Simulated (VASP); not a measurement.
# Bands of LaIrGe₃ along high-symmetry lines

LaIrGe₃ (space group I4mm, No. 107), with a = 4.325 Å and c = 9.827 Å. The bands below were calculated in VASP with the r²SCAN functional (10 × 10 × 10 k-points). Zero is the Fermi level.

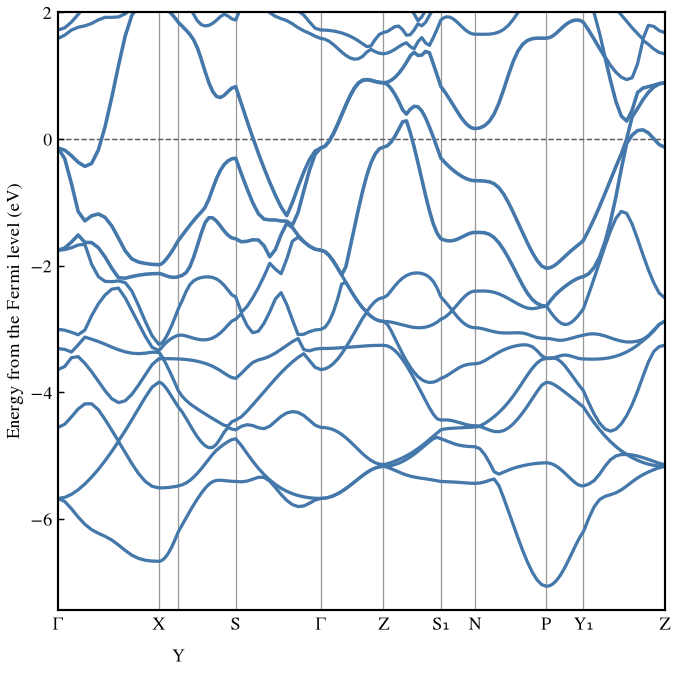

Three bands cross the Fermi level on these lines, so there is no gap. The lowest of them runs from −2.64 eV at P to 0.28 eV between Z and S₁ (about 40 % of the way from Z). Another, higher up, runs from −2.04 eV at P to 0.94 eV between Z and Γ (about 27 % of the way from Z). The run leaves out spin–orbit coupling, which for Ir splits and shifts bands noticeably.

The run (VASP, SCF and bands, r2SCAN, LaGe3Ir, 5 atoms, k-mesh 10×10×10, cutoff 410 eV) took 7.9 min on 4 MPI ranks of Intel Xeon 6975P-C (Granite Rapids), shared host.
